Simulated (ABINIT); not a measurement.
# AgBr: electron bands

Bromargyrite (AgBr) in the cubic space group Fm3̄m; a = 5.774 Å. These bands were calculated in ABINIT with the PBE functional (a plane-wave cutoff of 1007 eV). Dots are the computed points. Zero is the top of the valence band.

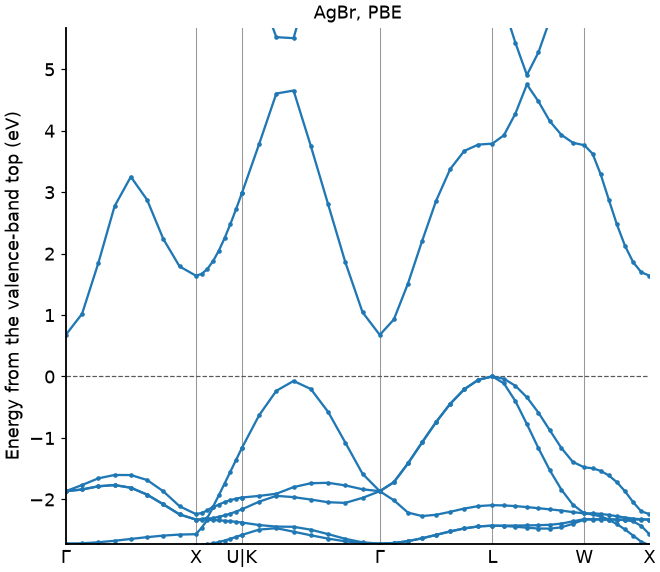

On the lines shown, the highest filled state is at L, the lowest empty one at Γ. The gap between them is 0.68 eV and indirect; the smallest vertical gap is 2.54 eV, at Γ. PBE as a rule gives too small a gap, so the measured one is probably larger. Spin–orbit coupling isn't included.

| point | highest filled (eV) | lowest empty (eV) | difference (eV) |
| --- | --- | --- | --- |
| Γ | −1.87 | 0.68 | 2.54 |
| X | −2.24 | 1.64 | 3.88 |
| U | −1.17 | 2.98 | 4.15 |
| K | −1.17 | 2.98 | 4.15 |
| L | 0.00 | 3.79 | 3.79 |
| W | −1.48 | 3.76 | 5.24 |

Measured cost of this study's runs, whether or not they are used above (ABINIT, PBE, AgBr, 2 atoms, cutoff 37 Ha), all on 8 MPI ranks of Arm Neoverse V2, shared host:

| run | k-mesh | wall time |
| --- | --- | --- |
| SCF | 6×6×6 | 6.2 s |
| bands | – | 8.9 s |

Each time is that of one step. Some steps read the files of earlier runs, which need not all be listed here.
